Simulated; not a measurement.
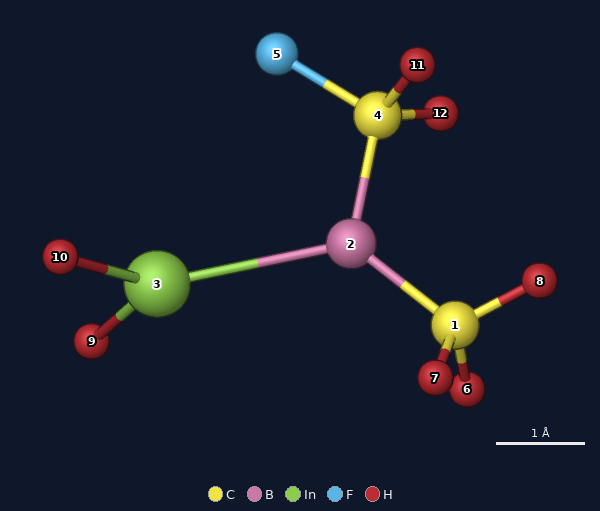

**Figure 1.** The structure as given in the input (ball-and-stick view, seen at a tilt; atoms are numbered from 1 in the order of the input). Sticks mark near contacts.

# Molecular dynamics, with input and output: C2H7BFIn (part 1 of 2)

- system: C2H7BFIn, SMILES C[B]([InH2])CF
- method: RKS revPBE-d3bjatm/def2-SVP

The geometry comes from this level: PBE0-D4/def2-TZVP. Figures and captions count atoms from 1; the log counts them from 0 in places.

### What the program printed
```
Functional definition: revPBE
  name "revPBE"
  cite "Zhang & Yang, Phys. Rev. Lett. 80, 890 (1998) doi:10.1103/PhysRevLett.80.890"
  cite "Perdew, Burke & Ernzerhof, Phys. Rev. Lett. 77, 3865 (1996) doi:10.1103/PhysRevLett.77.3865"
  parameter kappa = 1.245
  parameter beta = 0.06672455060314922
  exchange = pbe_x(kappa = kappa, mu = beta*pi^2/3)
  correlation = pbe_c(beta = beta)
1340 factors; their error is unknown
mean field evaluation 1: about -10739.8124 eV, gradient 6.0e1 eV
mean field evaluation 2: about -10717.8638 eV, gradient 1.0e2 eV
mean field evaluation 4: about -10748.8676 eV, gradient 1.1e1 eV
mean field evaluation 8: about -10749.2039 eV, gradient 3.2e-1 eV
mean field evaluation 16: about -10749.1601 eV, gradient 2.1e-4 eV
mean field -10749.16011569 eV, -395.0243482092 hartree, gradient 4.3e-5 eV, S^2 0.000000; 0 other end points of the search recorded, 0 dependent functions left out
the calculation of the forces begins
reference -10749.16018098 eV, -395.0243506087 hartree; 27, 27 occupied and 90, 90 virtual orbitals, 1340 factors
md step     0: t =     0.00 fs  T =  1000.0 K  F+E_penalty+E_count = -10749.70415733 eV  E_kin = 1.292600 eV  conserved = -10748.41155734 eV  (28 SCF iters)
these checks for a lower state are left out or cut short: starts, cluster_reference, orbital_swaps, neighbouring_geometries, increment
1340 factors; their error is unknown
mean field -10749.03841518 eV, -395.0198757979 hartree, gradient 1.8e-5 eV, S^2 0.000000; 0 other end points of the search recorded, 0 dependent functions left out
the calculation of the forces begins
reference -10749.03848018 eV, -395.0198781867 hartree; 27, 27 occupied and 90, 90 virtual orbitals, 1340 factors
md step     1: t =     1.00 fs  T =   914.2 K  F+E_penalty+E_count = -10749.58215479 eV  E_kin = 1.181705 eV  conserved = -10748.40045218 eV  (27 SCF iters, 3 dispersion substeps)
[... from here on the SCF iterations and repeated set-up lines of each step are left out, up to the last step ...]
md step     2: t =     2.00 fs  T =   798.6 K  F+E_penalty+E_count = -10749.42252032 eV  E_kin = 1.032305 eV  conserved = -10748.39023977 eV  (29 SCF iters, 3 dispersion substeps)
md step     3: t =     3.00 fs  T =   749.3 K  F+E_penalty+E_count = -10749.36519409 eV  E_kin = 0.968597 eV  conserved = -10748.39667968 eV  (28 SCF iters, 3 dispersion substeps)
md step     4: t =     4.00 fs  T =   714.2 K  F+E_penalty+E_count = -10749.32738092 eV  E_kin = 0.923131 eV  conserved = -10748.40443472 eV  (30 SCF iters, 3 dispersion substeps)
md step     5: t =     5.00 fs  T =   614.4 K  F+E_penalty+E_count = -10749.19495080 eV  E_kin = 0.794201 eV  conserved = -10748.40107757 eV  (30 SCF iters, 3 dispersion substeps)
md step     6: t =     6.00 fs  T =   474.2 K  F+E_penalty+E_count = -10749.00543844 eV  E_kin = 0.612902 eV  conserved = -10748.39303471 eV  (30 SCF iters, 3 dispersion substeps)
md step     7: t =     7.00 fs  T =   377.8 K  F+E_penalty+E_count = -10748.87549302 eV  E_kin = 0.488369 eV  conserved = -10748.38781246 eV  (30 SCF iters, 3 dispersion substeps)
md step     8: t =     8.00 fs  T =   385.7 K  F+E_penalty+E_count = -10748.88571031 eV  E_kin = 0.498513 eV  conserved = -10748.38811919 eV  (30 SCF iters, 3 dispersion substeps)
md step     9: t =     9.00 fs  T =   493.6 K  F+E_penalty+E_count = -10749.03089772 eV  E_kin = 0.638004 eV  conserved = -10748.39415461 eV  (30 SCF iters, 3 dispersion substeps)
md step    10: t =    10.00 fs  T =   631.0 K  F+E_penalty+E_count = -10749.21727061 eV  E_kin = 0.815673 eV  conserved = -10748.40336430 eV  (30 SCF iters, 3 dispersion substeps)
md step    11: t =    11.00 fs  T =   700.0 K  F+E_penalty+E_count = -10749.31031995 eV  E_kin = 0.904884 eV  conserved = -10748.40786572 eV  (29 SCF iters, 3 dispersion substeps)
md step    12: t =    12.00 fs  T =   665.3 K  F+E_penalty+E_count = -10749.25687220 eV  E_kin = 0.859949 eV  conserved = -10748.40008857 eV  (30 SCF iters, 3 dispersion substeps)
md step    13: t =    13.00 fs  T =   609.7 K  F+E_penalty+E_count = -10749.17549362 eV  E_kin = 0.788097 eV  conserved = -10748.39130509 eV  (29 SCF iters, 3 dispersion substeps)
md step    14: t =    14.00 fs  T =   613.1 K  F+E_penalty+E_count = -10749.18625365 eV  E_kin = 0.792504 eV  conserved = -10748.39843212 eV  (28 SCF iters, 3 dispersion substeps)
md step    15: t =    15.00 fs  T =   614.0 K  F+E_penalty+E_count = -10749.19573044 eV  E_kin = 0.793706 eV  conserved = -10748.40754687 eV  (30 SCF iters, 3 dispersion substeps)
md step    16: t =    16.00 fs  T =   523.2 K  F+E_penalty+E_count = -10749.07368496 eV  E_kin = 0.676300 eV  conserved = -10748.40374313 eV  (30 SCF iters, 3 dispersion substeps)
md step    17: t =    17.00 fs  T =   369.5 K  F+E_penalty+E_count = -10748.86445622 eV  E_kin = 0.477567 eV  conserved = -10748.39395970 eV  (30 SCF iters, 3 dispersion substeps)
md step    18: t =    18.00 fs  T =   254.4 K  F+E_penalty+E_count = -10748.70912911 eV  E_kin = 0.328782 eV  conserved = -10748.38796521 eV  (31 SCF iters, 3 dispersion substeps)
md step    19: t =    19.00 fs  T =   247.6 K  F+E_penalty+E_count = -10748.70052871 eV  E_kin = 0.320081 eV  conserved = -10748.38855780 eV  (30 SCF iters, 3 dispersion substeps)
md step    20: t =    20.00 fs  T =   343.8 K  F+E_penalty+E_count = -10748.83025010 eV  E_kin = 0.444334 eV  conserved = -10748.39466412 eV  (31 SCF iters, 3 dispersion substeps)
md step    21: t =    21.00 fs  T =   470.4 K  F+E_penalty+E_count = -10749.00187255 eV  E_kin = 0.608024 eV  conserved = -10748.40354664 eV  (31 SCF iters, 3 dispersion substeps)
md step    22: t =    22.00 fs  T =   529.7 K  F+E_penalty+E_count = -10749.08196167 eV  E_kin = 0.684724 eV  conserved = -10748.40817109 eV  (31 SCF iters, 3 dispersion substeps)
md step    23: t =    23.00 fs  T =   484.0 K  F+E_penalty+E_count = -10749.01362001 eV  E_kin = 0.625569 eV  conserved = -10748.40030169 eV  (30 SCF iters, 3 dispersion substeps)
md step    24: t =    24.00 fs  T =   420.8 K  F+E_penalty+E_count = -10748.91937928 eV  E_kin = 0.543904 eV  conserved = -10748.38896390 eV  (31 SCF iters, 3 dispersion substeps)
md step    25: t =    25.00 fs  T =   446.7 K  F+E_penalty+E_count = -10748.95627161 eV  E_kin = 0.577456 eV  conserved = -10748.39356012 eV  (31 SCF iters, 3 dispersion substeps)
md step    26: t =    26.00 fs  T =   520.1 K  F+E_penalty+E_count = -10749.06132245 eV  E_kin = 0.672284 eV  conserved = -10748.40525373 eV  (30 SCF iters, 3 dispersion substeps)
md step    27: t =    27.00 fs  T =   522.9 K  F+E_penalty+E_count = -10749.06420178 eV  E_kin = 0.675924 eV  conserved = -10748.40614856 eV  (30 SCF iters, 3 dispersion substeps)
md step    28: t =    28.00 fs  T =   432.0 K  F+E_penalty+E_count = -10748.93723248 eV  E_kin = 0.558392 eV  conserved = -10748.39828954 eV  (30 SCF iters, 3 dispersion substeps)
md step    29: t =    29.00 fs  T =   324.2 K  F+E_penalty+E_count = -10748.78895104 eV  E_kin = 0.419045 eV  conserved = -10748.39066281 eV  (31 SCF iters, 3 dispersion substeps)
these checks for a lower state are left out or cut short: starts, cluster_reference, orbital_swaps, neighbouring_geometries, increment
1340 factors; their error is unknown
mean field -10748.21810234 eV, -394.9897298570 hartree, gradient 1.0e-5 eV, S^2 0.000000; 0 other end points of the search recorded, 0 dependent functions left out
the calculation of the forces begins
reference -10748.21816668 eV, -394.9897322216 hartree; 27, 27 occupied and 90, 90 virtual orbitals, 1340 factors
1340 factors; their error is unknown
mean field evaluation 256: about -10748.2529 eV, gradient 1.8e0 eV
mean field -10748.21810234 eV, -394.9897298570 hartree, gradient 1.1e-5 eV, S^2 0.000000; 1 other end points of the search recorded, 0 dependent functions left out
the calculation of the forces begins
reference -10748.21816668 eV, -394.9897322216 hartree; 27, 27 occupied and 90, 90 virtual orbitals, 1340 factors
md step    30: t =    30.00 fs  T =   285.4 K  F+E_penalty+E_count = -10748.73491493 eV  E_kin = 0.368856 eV  conserved = -10748.38792670 eV  (30 SCF iters, 3 dispersion substeps)
```

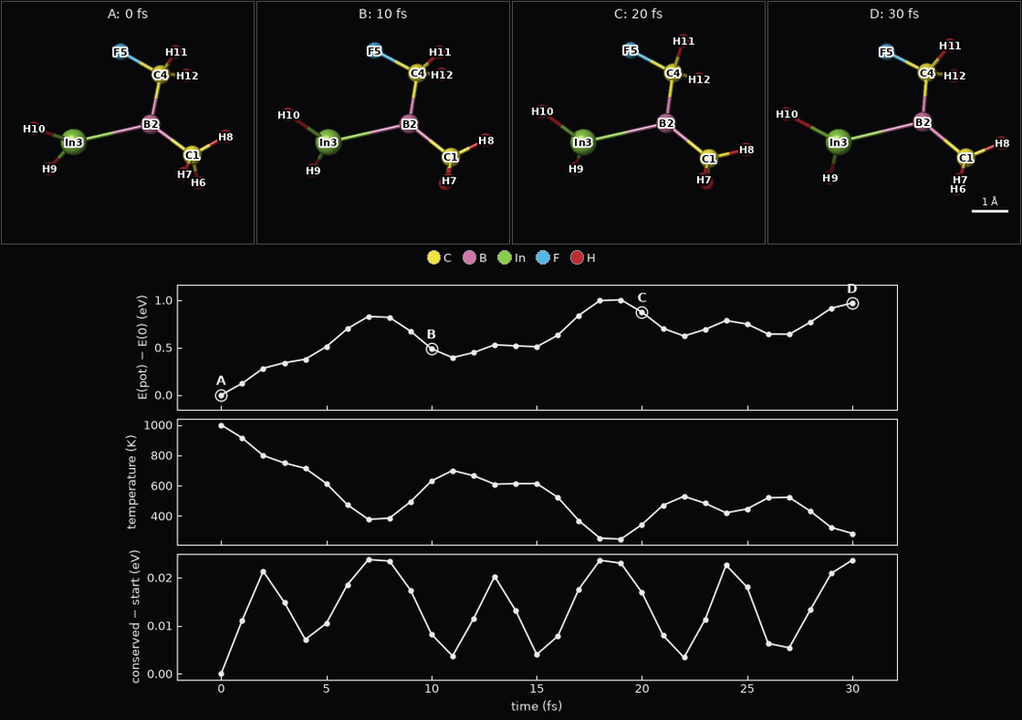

**Figure 2.** Frames of the molecular dynamics (ball-and-stick, seen at a tilt) above the curves, on which the letters mark them. The trajectory kept here has 31 frames over 30 fs. The temperature starts at 1000 K, ranges from 248 to 1000 K and averages 424 K over the second half. The potential energy ends 0.969 eV above its first value. The conserved quantity stays within 0.024 eV. After an unweighted best fit of the last frame on the first, the root-mean-square displacement is 0.31 Å, and H10 has moved furthest (0.63 Å).

```
Total energy: -10748.73497928 eV, -395.0087247342 hartree
Atom 0 at    -1.220092    -0.217511     1.465883 Å, force     2.244709     1.998414     1.331476 eV/Å
Atom 1 at    -0.050482    -0.242016     0.337724 Å, force    -0.495698     0.832468    -0.872387 eV/Å
Atom 2 at     1.283988     1.679397    -0.512286 Å, force    -0.567294    -0.200961    -0.447009 eV/Å
Atom 3 at    -0.023219    -1.239260    -0.932704 Å, force    -2.106291    -2.470117     1.300413 eV/Å
Atom 4 at     0.768235    -0.917933    -2.027295 Å, force     0.360982     0.131181     0.232724 eV/Å
Atom 5 at    -1.775811     0.778106     1.234756 Å, force    -0.056189    -1.620686    -0.076877 eV/Å
Atom 6 at    -0.785306     0.164309     2.510834 Å, force    -0.368803    -0.820818    -1.651334 eV/Å
Atom 7 at    -1.744376    -1.158012     1.710311 Å, force    -0.649192     0.186037    -0.388223 eV/Å
Atom 8 at     0.177831     3.000420    -1.408296 Å, force     0.691034    -0.710074     0.584655 eV/Å
Atom 9 at     3.074528     1.764646    -0.851240 Å, force    -0.551389     0.071625     0.225861 eV/Å
Atom 10 at     0.159791    -2.382305    -0.540107 Å, force     0.186072     2.044718    -0.766091 eV/Å
Atom 11 at    -1.122342    -1.410268    -1.331480 Å, force     1.312058     0.558212     0.526792 eV/Å
Dipole moment:    -0.344051    -0.359915     0.493688 e Å
```

### Trajectory as extended XYZ (Å, eV, eV/Å), 31 frames, from step=0 to step=30
```
12
Properties=species:S:1:pos:R:3:forces:R:3 step=0 time_fs=0.0 energy=-10749.70416 temperature=1000.0
C    -1.0003   -0.1663    1.3981    0.1398  -0.0289  -0.1013
B    -0.0825   -0.0456    0.1429   -0.0305   0.0786   0.1148
In    1.2585    1.6554   -0.4984   -0.0903  -0.1442   0.0193
C    -0.0549   -1.2038   -0.8977    0.2344   0.2905  -0.1468
F     0.7616   -0.9360   -2.0080    0.3924   0.1625  -0.5047
H    -1.8445    0.5210    1.2414   -0.3905   0.3362  -0.0740
H    -0.5191    0.1844    2.3148    0.2325   0.2016   0.4711
H    -1.4199   -1.1615    1.5758   -0.2191  -0.5029   0.0875
H     0.7057    2.9763   -1.4765   -0.0882   0.2350  -0.1818
H     2.9401    1.7330   -0.0823    0.3027   0.0166   0.0612
H     0.3169   -2.1283   -0.4326    0.1133  -0.5014   0.3446
H    -1.0616   -1.4284   -1.2774   -0.5964  -0.1436  -0.0898
12
Properties=species:S:1:pos:R:3:forces:R:3 step=1 time_fs=1.0 energy=-10749.58216 temperature=914.2
C    -1.0090   -0.1664    1.4071    0.0795  -1.0145  -1.0484
B    -0.0840   -0.0556    0.1525    0.0399   0.1799   0.0988
In    1.2598    1.6569   -0.4986   -0.3268   0.1109  -0.2794
C    -0.0537   -1.2119   -0.8961    0.5126   1.5756  -0.4161
F     0.7640   -0.9345   -2.0161    0.3467  -0.0143  -0.1224
H    -1.8026    0.5534    1.2357   -0.9582   0.4730  -0.2306
H    -0.5775    0.1759    2.3129    0.9257   0.5687   1.5040
H    -1.4188   -1.1775    1.5806   -0.3028  -0.0836   0.0006
H     0.6522    2.9974   -1.5131    0.1164  -0.1598   0.1461
H     2.9475    1.6992   -0.1096    0.3110   0.0663   0.0459
H     0.2596   -2.1156   -0.4218    0.7466  -1.4861   0.6970
H    -1.0295   -1.4314   -1.2851   -1.4907  -0.2162  -0.3955
12
Properties=species:S:1:pos:R:3:forces:R:3 step=2 time_fs=2.0 energy=-10749.42252 temperature=798.6
C    -1.0176   -0.1673    1.4153   -0.0028  -1.5358  -1.5181
B    -0.0855   -0.0654    0.1623    0.1135   0.2755   0.0885
In    1.2610    1.6584   -0.4987   -0.4988   0.2818  -0.5030
C    -0.0520   -1.2188   -0.8948    0.6014   2.2056  -0.5818
F     0.7665   -0.9330   -2.0242    0.2880  -0.1907   0.2477
H    -1.7700    0.5904    1.2278   -1.1633   0.3612  -0.3188
H    -0.6270    0.1728    2.3255    1.2603   0.7165   1.9867
H    -1.4207   -1.1944    1.5854   -0.3676   0.3411  -0.0818
H     0.5999    3.0171   -1.5483    0.2978  -0.4562   0.4064
H     2.9580    1.6660   -0.1363    0.2785   0.1110   0.0237
H     0.2094   -2.1172   -0.4042    1.0936  -1.9148   0.7917
H    -1.0117   -1.4365   -1.2966   -1.9007  -0.1951  -0.5411
12
Properties=species:S:1:pos:R:3:forces:R:3 step=3 time_fs=3.0 energy=-10749.36519 temperature=749.3
C    -1.0262   -0.1694    1.4223    0.0223  -1.2874  -1.1448
B    -0.0869   -0.0750    0.1721    0.1932   0.3638   0.0745
In    1.2623    1.6599   -0.4989   -0.6009   0.3707  -0.6511
C    -0.0499   -1.2238   -0.8939    0.3011   1.8132  -0.5690
F     0.7692   -0.9316   -2.0322    0.2130  -0.3470   0.5886
H    -1.7484    0.6309    1.2169   -1.0016  -0.0499  -0.2918
H    -0.6645    0.1765    2.3570    1.1247   0.5128   1.5001
H    -1.4261   -1.2079    1.5894   -0.4348   0.6517  -0.1376
H     0.5504    3.0324   -1.5796    0.4462  -0.6572   0.5960
H     2.9711    1.6338   -0.1629    0.2091   0.1515  -0.0021
H     0.1697   -2.1370   -0.3791    1.1178  -1.4688   0.4298
H    -1.0121   -1.4434   -1.3133   -1.5901  -0.0533  -0.3928
12
Properties=species:S:1:pos:R:3:forces:R:3 step=4 time_fs=4.0 energy=-10749.32738 temperature=714.2
C    -1.0348   -0.1725    1.4284    0.1186  -0.4982  -0.2499
B    -0.0881   -0.0842    0.1820    0.2746   0.4383   0.0520
In    1.2634    1.6615   -0.4992   -0.6416   0.3911  -0.7367
C    -0.0476   -1.2274   -0.8936   -0.3312   0.8002  -0.4716
F     0.7720   -0.9304   -2.0399    0.1193  -0.4728   0.8920
H    -1.7365    0.6709    1.2032   -0.6547  -0.6183  -0.1695
H    -0.6912    0.1852    2.4029    0.7451   0.0984   0.3830
H    -1.4356   -1.2152    1.5921   -0.5084   0.7971  -0.1584
H     0.5052    3.0414   -1.6053    0.5605  -0.7788   0.7237
H     2.9862    1.6032   -0.1895    0.1120   0.1890  -0.0276
H     0.1406   -2.1709   -0.3499    0.9912  -0.4974  -0.2168
H    -1.0277   -1.4509   -1.3338   -0.7854   0.1513  -0.0203
12
Properties=species:S:1:pos:R:3:forces:R:3 step=5 time_fs=5.0 energy=-10749.19495 temperature=614.4
C    -1.0433   -0.1761    1.4343    0.2161   0.3998   0.5876
B    -0.0890   -0.0931    0.1920    0.3491   0.4914   0.0217
In    1.2645    1.6631   -0.4995   -0.6365   0.3578  -0.7765
C    -0.0455   -1.2304   -0.8936   -1.0137  -0.1916  -0.4075
F     0.7749   -0.9294   -2.0472    0.0102  -0.5666   1.1547
H    -1.7308    0.7050    1.1878   -0.3149  -1.1401  -0.0111
H    -0.7108    0.1948    2.4525    0.3869  -0.2949  -0.7286
H    -1.4500   -1.2149    1.5933   -0.5862   0.7764  -0.1466
H     0.4654    3.0429   -1.6240    0.6441  -0.8393   0.8017
H     3.0024    1.5743   -0.2163   -0.0008   0.2243  -0.0493
H     0.1211   -2.2096   -0.3227    0.8624   0.4503  -0.8329
H    -1.0508   -1.4569   -1.3544    0.0832   0.3327   0.3869
12
Properties=species:S:1:pos:R:3:forces:R:3 step=6 time_fs=6.0 energy=-10749.00544 temperature=474.2
C    -1.0516   -0.1793    1.4406    0.3092   1.1316   1.0856
B    -0.0897   -0.1015    0.2020    0.4092   0.5177  -0.0151
In    1.2656    1.6647   -0.4999   -0.6028   0.2832  -0.7855
C    -0.0442   -1.2335   -0.8939   -1.5123  -0.8412  -0.3940
F     0.7778   -0.9287   -2.0538   -0.1044  -0.6299   1.3721
H    -1.7281    0.7281    1.1724   -0.0816  -1.4812   0.1315
H    -0.7267    0.2016    2.4951    0.1525  -0.5533  -1.4961
H    -1.4700   -1.2072    1.5931   -0.6625   0.6192  -0.1125
H     0.4317    3.0364   -1.6350    0.7011  -0.8536   0.8407
H     3.0185    1.5475   -0.2436   -0.1169   0.2575  -0.0649
H     0.1098   -2.2440   -0.3036    0.7711   1.1063  -1.2541
H    -1.0731   -1.4597   -1.3714    0.7373   0.4438   0.6925
12
Properties=species:S:1:pos:R:3:forces:R:3 step=7 time_fs=7.0 energy=-10748.87549 temperature=377.8
C    -1.0597   -0.1816    1.4478    0.4115   1.5798   1.2354
B    -0.0900   -0.1095    0.2119    0.4514   0.5150  -0.0577
In    1.2666    1.6664   -0.5003   -0.5548   0.1751  -0.7731
C    -0.0442   -1.2373   -0.8946   -1.7428  -1.1146  -0.3948
F     0.7806   -0.9284   -2.0598   -0.2140  -0.6639   1.5400
H    -1.7262    0.7371    1.1581    0.0204  -1.5900   0.2284
H    -0.7411    0.2031    2.5234    0.0389  -0.6659  -1.8693
H    -1.4964   -1.1935    1.5919   -0.7228   0.3837  -0.0714
H     0.4048    3.0218   -1.6380    0.7344  -0.8311   0.8477
H     3.0336    1.5233   -0.2716   -0.2252   0.2881  -0.0727
H     0.1059   -2.2678   -0.2964    0.7086   1.4444  -1.4630
H    -1.0884   -1.4583   -1.3817    1.0943   0.4794   0.8505
12
Properties=species:S:1:pos:R:3:forces:R:3 step=8 time_fs=8.0 energy=-10748.88571 temperature=385.7
C    -1.0674   -0.1826    1.4560    0.5116   1.6639   1.0958
B    -0.0898   -0.1170    0.2218    0.4751   0.4839  -0.1053
In    1.2676    1.6680   -0.5009   -0.5009   0.0362  -0.7420
C    -0.0455   -1.2420   -0.8955   -1.6987  -1.0573  -0.3802
F     0.7833   -0.9283   -2.0650   -0.3116  -0.6691   1.6561
H    -1.7241    0.7309    1.1461   -0.0078  -1.4538   0.2626
H    -0.7552    0.1982    2.5337    0.0255  -0.6464  -1.8748
H    -1.5297   -1.1762    1.5899   -0.7373   0.1531  -0.0387
H     0.3848    2.9991   -1.6328    0.7436  -0.7744   0.8247
H     3.0465    1.5017   -0.3002   -0.3175   0.3154  -0.0726
H     0.1088   -2.2777   -0.3032    0.6644   1.4995  -1.4840
H    -1.0932   -1.4523   -1.3839    1.1535   0.4491   0.8583
12
Properties=species:S:1:pos:R:3:forces:R:3 step=9 time_fs=9.0 energy=-10749.03090 temperature=493.6
C    -1.0748   -0.1823    1.4651    0.5693   1.2999   0.6783
B    -0.0893   -0.1241    0.2316    0.4801   0.4284  -0.1553
In    1.2685    1.6697   -0.5014   -0.4419  -0.1364  -0.6879
C    -0.0482   -1.2476   -0.8968   -1.3807  -0.6823  -0.3475
F     0.7859   -0.9286   -2.0693   -0.3961  -0.6452   1.7214
H    -1.7221    0.7108    1.1366   -0.1619  -1.0732   0.2203
H    -0.7690    0.1872    2.5262    0.1085  -0.4942  -1.5013
H    -1.5700   -1.1574    1.5876   -0.6661   0.0102  -0.0230
H     0.3720    2.9691   -1.6198    0.7238  -0.6798   0.7678
H     3.0563    1.4832   -0.3295   -0.3879   0.3382  -0.0645
H     0.1180   -2.2734   -0.3243    0.6391   1.2731  -1.3245
H    -1.0869   -1.4420   -1.3779    0.9138   0.3612   0.7163
```

Cost: the run behind this (12 atoms in its input) took 40 s (wall time) on 4 threads of Intel Xeon Platinum 8175M. The command was `dft run in.yaml --threads 4 --pin off --events-out ev --progress --plain --max-ram 10444MiB`. The host was shared, and the program was a development build.
